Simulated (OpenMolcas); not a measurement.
## Run report: Pa⁴⁺, multiconfigurational calculation

System: Pa⁴⁺, among 8 point charges of −1 e at 2.55 Å, cube (Oh), whose field is part of the energies.
Method: state-averaged CASSCF, active space 1 electron in the shell 5f, basis ANO-RCC-VDZP, DKH2 scalar Hamiltonian, spin-orbit coupling by RASSI with atomic mean-field integrals (OpenMolcas).

**The input**
```
&GATEWAY
Coord
1

Pa 0.0 0.0 0.0
Basis=ANO-RCC-VDZP
Group=XYZ
NoMove
AngMom=0.0 0.0 0.0
AMFI
XField
4 Angstrom 0
1.472243 1.472243 1.472243 -1.000000
1.472243 1.472243 -1.472243 -1.000000
1.472243 -1.472243 1.472243 -1.000000
1.472243 -1.472243 -1.472243 -1.000000
&SEWARD
&RASSCF
FileOrb=start.orb
Symmetry=2
Spin=2
nActEl=1 0 0
Inactive=21 22
Ras2=0 7
CIRoot=7 7 1
SDav=7
CIMx=300
Iter=120 100
PrWF=0.3
OrbListing=Nothing
MaxOrb=0
>>> COPY $Project.JobIph JOB001
&RASSI
NrOfJobIphs=1 7
1 2 3 4 5 6 7
IphNames
JOB001
EJob
SpinOrbit
DIPRint=1.0
SOCoupling=1000.0
Subsets=2
Property=9
'ANGMOM' 1 'ANGMOM' 2 'ANGMOM' 3 'MLTPL  1' 1 'MLTPL  1' 2 'MLTPL  1' 3
'AMFI' 1 'AMFI' 2 'AMFI' 3
SOProperty=3
'ANGMOM' 1 'ANGMOM' 2 'ANGMOM' 3
```

The file start.orb holds starting orbitals from an earlier step. A driver script formed the levels outside the program, from RASSI's spin-orbit matrix and the active-space energies, averaged over the components of each term or state.

Hardware: 1 thread of Arm Neoverse V2, 24 GiB of memory available, shared host.

Command:
```bash
OMP_NUM_THREADS=1 MOLCAS_MEM=2252 MOLCAS_PROJECT=a pymolcas a.inp > a.log  # once for each step of the input, in one work folder
```

**Output (extracts)**
```
--- SEWARD ---
Basis set label: PA.ANO-RCC...8S7P5D3F1G.

      Electronic valence basis set:
      ------------------
      Associated Effective Charge  91.000000 au
      Associated Actual Charge     91.000000 au
      Nuclear Model: Point charge

      Shell  nPrim  nBasis  Cartesian Spherical Contaminant
         s      27       8        X
         p      24       7        X
         d      18       5                 X
         f      14       3                 X
         g       6       1                 X
                  Relativistic Douglas-Kroll-Hess integrals:
                    - DKH order of Hamiltonian: 2
                    - DKH order of Properties : 0
                  Atomic mean-field integrals
--- RASSCF ---
Wave function specifications:
      -----------------------------

      Number of closed shell electrons          86
      Number of electrons in active shells       1
      Max number of holes in RAS1 space          0
      Max nr of electrons in RAS3 space          0
      Number of inactive orbitals               43
      Number of active orbitals                  7
      Number of secondary orbitals              34
      Spin quantum number                      0.5
      State symmetry                             2
Orbital specifications:
      -----------------------

      Symmetry species                           1   2
                                                ag  au
      Frozen orbitals                            0   0
      Inactive orbitals                         21  22
      Active orbitals                            0   7
      RAS1 orbitals                              0   0
      RAS2 orbitals                              0   7
      RAS3 orbitals                              0   0
      Secondary orbitals                        21  13
      Deleted orbitals                           0   0
      Number of basis functions                 42  42
      Number of CSFs                             7
      Number of root(s) required                 7
      Iter CI   SX   CI       RASSCF       Energy    max ROT     max BLB   max BLB  Level Ln srch  Step   QN
          iter iter root      energy       change     param      element    value   shift minimum  type update
 Nr of preliminary CI iterations:   1
      Total energies have been shifted. Add               -27000.00 au
        1   1    7    0  -181.97614270    0.00E+00   1.64E-01*  21  31 2  2.09E-01*  0.17   0.00    SX    NO
        2   1    7    0  -182.06305027   -8.69E-02* -2.77E-02   18  31 1  5.94E-02*  0.31   0.00    SX    NO
        3   1    6    0  -182.06713727   -4.09E-03* -5.17E-03   22  32 2  1.19E-02*  0.28   0.00    SX    NO
        4   1    6    0  -182.06737858   -2.41E-04* -1.88E-03   20  33 1  3.04E-03*  0.29   0.00    SX    NO
        5   1    5    0  -182.06739493   -1.63E-05* -2.70E-04   21  31 2  8.75E-04*  0.29   0.98    QN   YES
        6   1    4    0  -182.06739630   -1.37E-06*  8.65E-05   22  26 2 -1.87E-04*  0.29   1.24    QN   YES
        7   1    4    0  -182.06739639   -8.68E-08*  3.30E-05   22  26 2 -6.34E-05   0.29   1.17    QN   YES
        8   1    4    0  -182.06739640   -8.82E-09  -1.15E-05   22  32 2 -2.26E-05   0.29   1.40    QN   YES
      Convergence after  8 iterations
        9   1    4    0  -182.06739640   -1.20E-09  -1.15E-05   22  32 2 -2.91E-06   0.29   1.40    QN   YES
      Natural orbitals and occupation numbers for root  1
      sym 2:   0.000000   0.000000   1.000000   0.000000   0.000000   0.000000  -0.000000
      Natural orbitals and occupation numbers for root  2
      sym 2:   1.000000   0.000000   0.000000   0.000000   0.000000   0.000000   0.000000
      Natural orbitals and occupation numbers for root  3
      sym 2:  -0.000000   0.000000  -0.000000   0.000000  -0.000000  -0.000000   1.000000
::    RASSCF root number  1 Total energy: -27182.06898079
::    RASSCF root number  2 Total energy: -27182.06898079
::    RASSCF root number  3 Total energy: -27182.06898079
::    RASSCF root number  4 Total energy: -27182.06742985
::    RASSCF root number  5 Total energy: -27182.06742985
::    RASSCF root number  6 Total energy: -27182.06742985
::    RASSCF root number  7 Total energy: -27182.06254285
--- RASSI ---
SPIN-FREE ENERGIES:
  (Shifted by EMIN (a.u.) =     -27182.0689807948)

 SF State       Relative EMIN(au)   Rel lowest level(eV)    D:o, cm**(-1)      L_eff

     1             0.0000000000        0.0000000000              0.0000         3.0
     2             0.0000000000        0.0000000000              0.0000         3.0
     3             0.0000000000        0.0000000000              0.0000         3.0
     4             0.0015509473        0.0422034253            340.3936         3.0
     5             0.0015509473        0.0422034253            340.3936         3.0
     6             0.0015509473        0.0422034253            340.3936         3.0
     7             0.0064379399        0.1751852692           1412.9645         3.0
     Dipole printing threshold changed to   1.00000000E+00
Eigenvalues of complex Hamiltonian:
   -----------------------------------
  (Shifted by EMIN (a.u.) =     -27182.0689807948)

 SO State       Relative EMIN(au)   Rel lowest level(eV)    D:o, cm**(-1)     J-value

     1            -0.0160521762        0.0000000001              0.0000         2.2
     2            -0.0160521762        0.0000000001              0.0000         2.2
     3            -0.0160521762        0.0000000000              0.0000         1.7
     4            -0.0160521762        0.0000000000              0.0000         1.7
     5            -0.0132972294        0.0749659209            604.6409         2.0
     6            -0.0132972294        0.0749659209            604.6409         2.0
     7             0.0124034167        0.7743161286           6245.2808         2.8
     8             0.0124034167        0.7743161286           6245.2808         2.8
     9             0.0134798201        0.8036065580           6481.5240         2.9
    10             0.0134798201        0.8036065580           6481.5240         2.9
    11             0.0134798201        0.8036065579           6481.5240         2.6
    12             0.0134798201        0.8036065579           6481.5240         2.6
    13             0.0171293067        0.9029141475           7282.4937         2.8
    14             0.0171293067        0.9029141475           7282.4937         2.8
Weights of the five most important spin-orbit-free states for each spin-orbit state.

 SO State  Total energy (au)           Spin-free states, spin, and weights
 -------------------------------------------------------------------------------------------------------
    1        -0.016052       3 0.5  0.3604    4 0.5  0.2017    2 0.5  0.1935    1 0.5  0.1125    5 0.5  0.1110
    2        -0.016052       3 0.5  0.3607    4 0.5  0.2016    2 0.5  0.1921    1 0.5  0.1137    5 0.5  0.1113
    3        -0.016052       1 0.5  0.3305    2 0.5  0.2525    6 0.5  0.2018    5 0.5  0.1109    3 0.5  0.0835
    4        -0.016052       1 0.5  0.3319    2 0.5  0.2505    6 0.5  0.2015    5 0.5  0.1114    3 0.5  0.0840
    5        -0.013297       7 0.5  0.3514    6 0.5  0.2162    5 0.5  0.2162    4 0.5  0.2162    2 0.5  0.0000
    6        -0.013297       7 0.5  0.3514    6 0.5  0.2162    5 0.5  0.2162    4 0.5  0.2162    2 0.5  0.0000
    7         0.012403       1 0.5  0.3333    2 0.5  0.3333    3 0.5  0.3333    4 0.5  0.0000    6 0.5  0.0000
    8         0.012403       1 0.5  0.3333    2 0.5  0.3333    3 0.5  0.3333    4 0.5  0.0000    6 0.5  0.0000
    9         0.013480       6 0.5  0.4062    5 0.5  0.2127    1 0.5  0.1630    2 0.5  0.1303    4 0.5  0.0475
   10         0.013480       6 0.5  0.4050    5 0.5  0.2174    1 0.5  0.1639    2 0.5  0.1277    4 0.5  0.0440
   11         0.013480       4 0.5  0.3968    5 0.5  0.2316    3 0.5  0.1821    2 0.5  0.0921    1 0.5  0.0594
   12         0.013480       4 0.5  0.4003    5 0.5  0.2269    3 0.5  0.1804    2 0.5  0.0947    1 0.5  0.0585
```

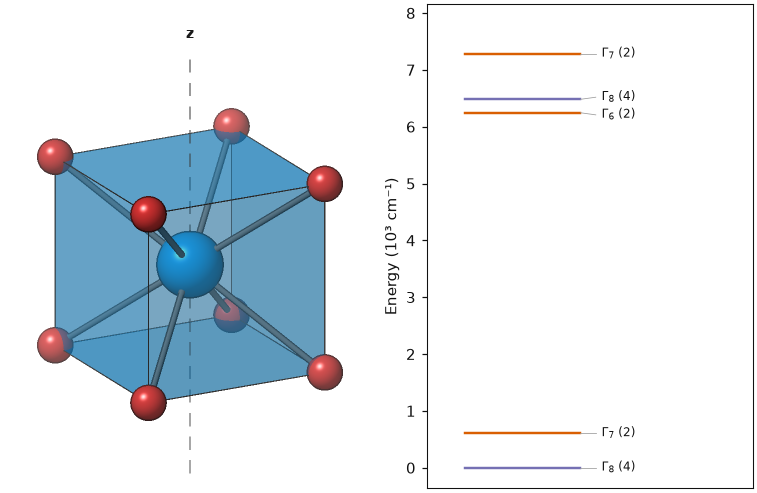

Figure 1. Pa⁴⁺ (5f) among 8 point charges of −1 e at 2.55 Å, arranged as: cube (Oh), with its levels. Labels give the representation in O, Td, D4 or D3 as the site allows (double group for half-integer spin) where it could be assigned and, in brackets, the degeneracy; spin-free states, where drawn, share the zero of the spin-orbit levels. The ground level is Γ₈, 4-fold degenerate, 100 % from states of spin multiplicity 2, effective J = 2.50, with |mJ| = 1/2 the largest share (50 %). The next level lies at 605 cm⁻¹ (Γ₇). The lowest J multiplet spreads over 605 cm⁻¹.

**Results in brief**

- outcome: converged
- energy of the lowest spin-free term: −27182.06898 hartree
- energy of the lowest spin-orbit level: −27182.08503 hartree
- largest spread among components of a term: 0.0 cm⁻¹
- wall time: 2.1 s

**Notes**

Caveats: point charges have no covalency.
